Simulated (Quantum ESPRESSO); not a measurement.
## AlN (Fm-3m): the LO frequency by hand

Aim: work out the LO frequency and the static dielectric constant of AlN (Fm-3m) from one linear-response run, then check them.

Calculated with Quantum ESPRESSO 7.5; DFT LDA, scalar-relativistic, plane waves, GBRV ultrasoft pseudopotentials.

## Step 1: Set-up

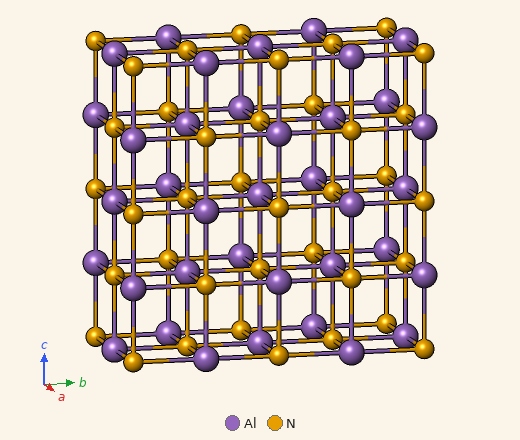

Start, viewed slightly off an axis; aluminium purple, nitrogen orange. 1×2×2 cells are drawn. This picture shows the conventional cell, with its axes. Some periodic images of atoms are drawn too.

This is the cell after its relaxation at this level of theory, not the database cell from which that began.

## Step 2: What the response run gave

A linear-response run on the relaxed cell, with the response to an electric field; only its zone-centre results are used. Cutoff 45 Ry, k mesh 8×8×8.

What it wrote:

```text
[banners, grids, parts of the stress and lines that vanish by symmetry left out]
Program PHONON v.7.5
     Reading xml data from directory:

[...]
Exchange-correlation= PZ
                           (   1   1   0   0   0   0   0)
[...]
(   8 q-points):
[...]
kinetic-energy cut-off    =      45.0000  Ry
     charge density cut-off    =     270.0000  Ry
     convergence threshold     =      1.0E-18
[...]
Exchange-correlation= PZ
                           (   1   1   0   0   0   0   0)
[...]
q = (   0.0000000   0.0000000   0.0000000 )
     49 Sym.Ops. (with q -> -q+G )
     G cutoff =  197.1045  (   8099 G-vectors)     FFT grid: ( 30, 30, 30)
     G cutoff =  131.4030  (   4477 G-vectors)  smooth grid: ( 24, 24, 24)
     number of k points=    29
[...]
Mode symmetry, O_h (m-3m)  point group:
[...]
Dielectric constant
[...]
End of electric fields calculation
          Dielectric constant in cartesian axis
          (       5.108839065      -0.000000000      -0.000000000 )
          (      -0.000000000       5.108839065      -0.000000000 )
          (      -0.000000000       0.000000000       5.108839065 )
          Effective charges (d Force / dE) in cartesian axis without acoustic sum rule applied (asr)
           atom    1  Al    Mean Z*:        2.96004
      Ex  (        2.96004       -0.00000        0.00000 )
      Ey  (        0.00000        2.96004        0.00000 )
      Ez  (        0.00000       -0.00000        2.96004 )
           atom    2  N     Mean Z*:       -2.97292
      Ex  (       -2.97292       -0.00000       -0.00000 )
      Ey  (       -0.00000       -2.97292        0.00000 )
      Ez  (       -0.00000        0.00000       -2.97292 )
          Effective charges Sum: Mean:       -0.01288
[...]
Effective charges (d Force / dE) in cartesian axis with asr applied:
           atom    1  Al    Mean Z*:        2.96648
[...]
atom    2  N     Mean Z*:       -2.96648
[...]
Representation #   1 modes #   1   2   3
[...]
End of self-consistent calculation
     Convergence has been achieved
     Representation #   2 modes #   4   5   6
[...]
End of self-consistent calculation
     Convergence has been achieved
[...]
Dielectric constant in cartesian axis
          (       5.108839065      -0.000000000      -0.000000000 )
          (      -0.000000000       5.108839065      -0.000000000 )
          (      -0.000000000       0.000000000       5.108839065 )
          Effective charges (d Force / dE) in cartesian axis without acoustic sum rule applied (asr)
[...]
Mode symmetry, C_s (m)     point group:
[...]
q = (    0.530330086  -0.176776695   0.530330086 )
[...]
Mode symmetry, C_s (m)     point group:
     freq (   1-   1) =        321.6  [cm-1]   --> A''
     freq (   2-   2) =        371.3  [cm-1]   --> A'
     freq (   3-   3) =        518.9  [cm-1]   --> A'
     freq (   4-   4) =        530.9  [cm-1]   --> A''
     freq (   5-   5) =        608.7  [cm-1]   --> A'
     freq (   6-   6) =        736.6  [cm-1]   --> A'
[...]
Mode symmetry, C_2v (mm2)  point group:
[...]
q = (    0.353553391   0.000000000   0.353553391 )
[...]
Mode symmetry, C_2v (mm2)  point group:
     freq (   1-   1) =        293.6  [cm-1]   --> B_1  D_3  S_3
     freq (   2-   2) =        377.4  [cm-1]   --> B_2  D_4  S_4
     freq (   3-   3) =        479.0  [cm-1]   --> B_1  D_3  S_3
     freq (   4-   4) =        510.5  [cm-1]   --> A_1  D_1  S_1
     freq (   5-   5) =        614.2  [cm-1]   --> B_2  D_4  S_4
     freq (   6-   6) =        764.2  [cm-1]   --> A_1  D_1  S_1
[...]
Mode symmetry, D_4h(4/mmm) point group:
[...]
Convergence has been achieved
[...]
Convergence has been achieved
[...]
Convergence has been achieved
[...]
Convergence has been achieved
[...]
q = (    0.000000000  -0.707106781   0.000000000 )
[...]
freq (    5) =      17.370271 [THz] =     579.409860 [cm-1]
     freq (    6) =      21.850050 [THz] =     728.839223 [cm-1]
[...]
Mode symmetry, D_4h(4/mmm) point group:
     freq (   1-   2) =        332.5  [cm-1]   --> E_u  X_5' M_5'
     freq (   3-   3) =        475.7  [cm-1]   --> A_2u X_4' M_4'
     freq (   4-   5) =        579.4  [cm-1]   --> E_u  X_5' M_5'
     freq (   6-   6) =        728.8  [cm-1]   --> A_2u X_4' M_4'
[...]
Mode symmetry, D_2d (-42m) point group:
[...]
Representation #   1 mode #   1
[...]
Convergence has been achieved
     Representation #   2 mode #   2
[...]
Convergence has been achieved
     Representation #   3 modes #   3   4
[...]
End of self-consistent calculation
     Convergence has been achieved
     Representation #   4 modes #   5   6
[...]
End of self-consistent calculation
     Convergence has been achieved
[...]
q = (   -0.353553391  -0.707106781   0.000000000 )
[...]
freq (    1) =      11.893717 [THz] =     396.731679 [cm-1]
     freq (    2) =      12.737342 [THz] =     424.872003 [cm-1]
     freq (    3) =      12.737342 [THz] =     424.872003 [cm-1]
     freq (    4) =      18.206624 [THz] =     607.307601 [cm-1]
     freq (    5) =      20.119391 [THz] =     671.110651 [cm-1]
     freq (    6) =      20.119391 [THz] =     671.110651 [cm-1]
[...]
Mode symmetry, D_2d (-42m) point group:
     freq (   1-   1) =        396.7  [cm-1]   --> A_1  X_1  W_1
     freq (   2-   3) =        424.9  [cm-1]   --> E    X_5  W_3
     freq (   4-   4) =        607.3  [cm-1]   --> B_2  X_3  W_2
     freq (   5-   6) =        671.1  [cm-1]   --> E    X_5  W_3

   JOB DONE.
```

```csv
quantity,value
cell volume Ω (Å³),16.212
mass of Al (u),26.982
mass of N (u),14.007
"Born charge of Al, raw (e)",2.960
"Born charge of N, raw (e)",-2.973
ε∞,5.109
ω(TO) after the sum rule (cm⁻¹),476.5
```

## Step 3: The calculation

The charges must sum to zero over the cell; taking off their mean, -0.006 e, leaves Z* = 2.966 e on Al. In the polar mode Al moves against N, so the reduced mass is μ = 26.98 × 14.01 / 40.99 = 9.220 u.

A longitudinal wave builds up a field that adds to the restoring force: ω(LO)² = ω(TO)² + 4π Z*² / (μ Ω ε∞), in Hartree atomic units. With μ = 16808 electron masses and Ω = 109.40 bohr³ the second term is 1.1772e-05 Ha², or 567023 cm⁻² (1 Ha = 219474.6 cm⁻¹).

So ω(LO) = √(227062 + 567023) = 891.1 cm⁻¹, and by the Lyddane-Sachs-Teller relation ε₀ = ε∞ (ω(LO)/ω(TO))² = 17.87.

## Step 4: Check against the program

The analysis program adds the same non-analytic term to the full matrix, here for q along (1 0 0).

What it wrote:

```text
[banner, memory and clock lines left out]
Program DYNMAT v.7.5

     Reading Dynamical Matrix from file x.dyn1
     ...Force constants read
     ...epsilon and Z* read

     Polarizability (A^3 units)
     multiply by 0.422010 for Clausius-Mossotti correction
         5.300738   -0.000000   -0.000000
        -0.000000    5.300738    0.000000
        -0.000000   -0.000000    5.300738

     IR activities are in (D/A)^2/amu units

# mode   [cm-1]    [THz]      IR
    1     -0.00   -0.0000    0.0000
    2      0.00    0.0000    0.0000
    3      0.00    0.0000    0.0000
    4    476.51   14.2856   22.0192
    5    476.51   14.2856   22.0192
    6    891.12   26.7151   22.0192
```

ε₀ comes from the program's run without a direction of q.

```csv
quantity,by hand,program
ω(LO) (cm⁻¹),891.1,891.1
ε₀,17.87,17.87
```

## Step 5: Results

```
TO mode                    : 476.5 cm⁻¹
LO mode                    : 891.1 cm⁻¹
static dielectric constant : 17.87
```

The LO mode of AlN (Fm-3m) lies at 891 cm⁻¹, 415 cm⁻¹ above the TO mode; the formula meets the program within 0.1 cm⁻¹, as it must for a cubic crystal with one polar mode. ω(LO)² − ω(TO)² goes with Z*²/ε∞: an error of 5 % in ε∞ would move the LO mode by 15.3 cm⁻¹, and semilocal functionals tend to overestimate ε∞. These are harmonic values at zero temperature, at the volume of this functional, for the structure held cubic; stability elsewhere in the zone is no part of this calculation.

Measured cost of this study's runs, whether or not they are used above (LDA, AlN, 2 atoms, k-mesh 8×8×8, cutoff 45 Ry), on shared hosts:

| program | run | q-mesh | hardware | runs | wall time |
| --- | --- | --- | --- | --- | --- |
| Quantum ESPRESSO's pw.x | SCF | – | 2 MPI ranks of Intel Xeon 6975P-C (Granite Rapids) | 1 | 2.1 s |
| Quantum ESPRESSO's ph.x | phonons by linear response | 4×4×4 | 2 MPI ranks of Intel Xeon 6975P-C (Granite Rapids) | 1 | 3.2 min |
| Quantum ESPRESSO's dynmat.x | zone-centre modes, IR and Raman | – | 1 thread of Intel Xeon 6975P-C (Granite Rapids) | 2 | 0.74 s each |

Each time is that of one step. Some steps read the files of earlier runs, which need not all be listed here.

[Host names and launcher messages were left out of these logs when they were recorded.]

[Logs are printed without paths, hosts, clocks, repeated set-up lines and the standing remarks that a program may print on its own settings, such as how far it seeks lower states.]

[Hosts, paths, dates, database ids (printed as entryN), source tags and the programs' standing remarks are cut or masked in the printed files.]
